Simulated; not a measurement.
**Single-point calculation of CH₃AlCl₂**

CH₃AlCl₂, computed with RKS B3LYP-D4/def2-TZVPP.

The geometry comes from this level: PBE0-D4/def2-TZVP.

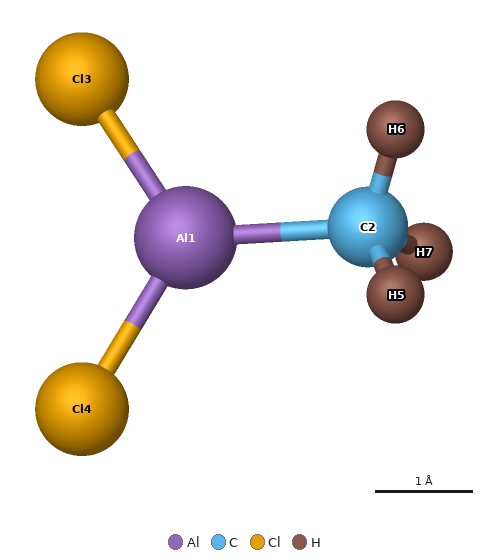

Fig. 1: The structure as given in the input (ball-and-stick view, seen at a tilt; atoms are numbered from 1 in the order of the input). Sticks mark near contacts. Bond lengths as drawn: Al–C 1.93 Å, Al–Cl 2.09 Å and C–H 1.09 Å.

Input
```yaml
crystal:
  periodic: [false, false, false]
  atoms:
    - {symbol: Al, position_ang: [-0.958545, -0.680044, -0.553307]}
    - {symbol: C, position_ang: [0.449143, -1.187312, 0.663137]}
    - {symbol: Cl, position_ang: [-0.706694, -0.770633, -2.626292]}
    - {symbol: Cl, position_ang: [-2.825159, -0.035576, 0.131759]}
    - {symbol: H, position_ang: [0.373867, -0.643253, 1.606946]}
    - {symbol: H, position_ang: [1.434339, -1.011263, 0.226289]}
    - {symbol: H, position_ang: [0.376892, -2.255192, 0.892283]}
basis:
  gaussian: {orbitals: def2-TZVPP}
hamiltonian: {xc: {name: B3LYP}, dispersion: d4}
```

Command:
```bash
dft run in.yaml --threads 8 --pin off --events-out ev --progress --plain --max-ram 19148MiB
```

Output
```
Functional definition: B3LYP
  name "B3LYP"
  cite "Stephens, Devlin, Chabalowski & Frisch, J. Phys. Chem. 98, 11623 (1994) doi:10.1021/j100096a001"
  cite "Becke, Phys. Rev. A 38, 3098 (1988) doi:10.1103/PhysRevA.38.3098"
  cite "Lee, Yang & Parr, Phys. Rev. B 37, 785 (1988) doi:10.1103/PhysRevB.37.785"
  cite "Vosko, Wilk & Nusair, Can. J. Phys. 58, 1200 (1980) doi:10.1139/p80-159"
  parameter a0 = 0.2
  parameter ax = 0.72
  parameter ac = 0.81
  exchange = (1 - a0 - ax)*slater_x + ax*b88_x + a0*exact_x
  correlation = (1 - ac)*vwn_rpa_c + ac*lyp_c
1276 factors; their error is unknown
mean field evaluation 1: about -32727.7260 eV, gradient 5.8e1 eV
mean field evaluation 2: about -32722.3441 eV, gradient 6.8e1 eV
mean field evaluation 4: about -32735.3323 eV, gradient 3.7e0 eV
mean field evaluation 8: about -32735.3563 eV, gradient 2.4e-2 eV
mean field evaluation 16: about -32735.4076 eV, gradient 4.5e-5 eV
mean field -32735.40758941 eV, -1203.0040400547 hartree, gradient 4.5e-5 eV, S^2 0.000000; 0 other end points of the search recorded, 0 dependent functions left out
reference -32735.40785900 eV, -1203.0040499618 hartree; 28, 28 occupied and 171, 171 virtual orbitals, 1276 factors
Total energy: -32735.66389204 eV, -1203.0134590025 hartree
```

Key numbers

```json
{"quantity": "outcome", "value": "converged"}
{"quantity": "total energy", "value": "−32735.6639 eV"}
{"quantity": "mean-field energy", "value": "−32735.4079 eV"}
{"quantity": "dispersion energy", "value": "−0.2560 eV"}
{"quantity": "SCF solution under orbital rotations", "value": "stable"}
{"quantity": "hardware", "value": "8 threads of Arm Neoverse V1, 23 GiB of memory available, shared host"}
{"quantity": "wall time", "value": "1.1 s (CPU time 7.5 s)"}
{"quantity": "peak memory", "value": "0.65 GiB"}
```
